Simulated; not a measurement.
# CdWO₄: Seebeck coefficient against doping

CdWO₄ (space group P2/c, No. 13), a = 5.040 Å, b = 5.870 Å, c = 5.084 Å and β = 91.5°. Bands from the unnamed code (r²SCAN and spin–orbit coupling, 6 × 6 × 6 k-points) were interpolated to a fine mesh. Transport follows from them with one relaxation time τ for all states and with bands that stay as they are when carriers are added. The cell is the measured one.

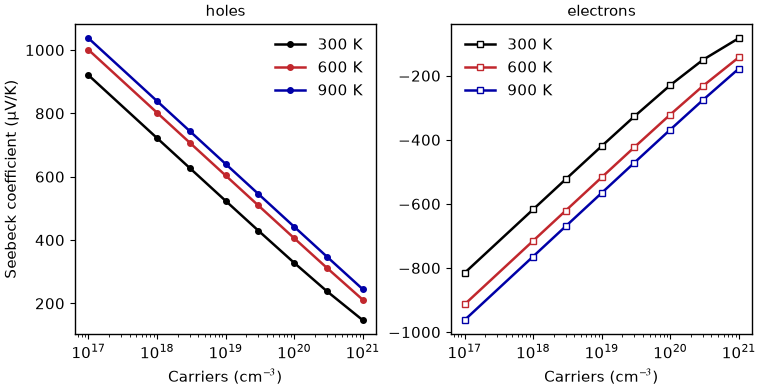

With 10²⁰ carriers per cm³ at 300 K, holes give 328 µV/K and electrons −230 µV/K. The larger value goes with the band edge that holds more states: the density-of-states masses at 300 K are 4.5 m_e for holes and 3.6 m_e for electrons, all valleys counted. Between 10¹⁸ and 10¹⁹ cm⁻³ |S| of electrons falls by 198 µV/K, close to (k_B/e) ln 10 = 198 µV/K, the step per tenfold doping when carriers are few enough for Boltzmann statistics. From 10²⁰ to 10²¹ cm⁻³ |S| of electrons falls by only 147 µV/K; at the heavier doping the Fermi level lies 0.11 eV inside the band. At every doping shown |S| is larger at 900 K than at 300 K.

Values given without a source come from calculations.

Wall times in the study that this comes from, which may hold more runs than are used here (unnamed code, r2SCAN, spin-orbit, CdWO4, 12 atoms, k-mesh 6×4×6, cutoff 500 eV), all on 4 threads of Arm Neoverse V1, shared host:

| run | dense mesh | runs | wall time |
| --- | --- | --- | --- |
| SCF | – | 1 | 4 min |
| SCF, dense-mesh levels and bands, from a saved state | 6×6×6 | 1 | 11 min |
| SCF and states at listed k-points, from a saved state | – | 3 | 6.1 to 13 min each |
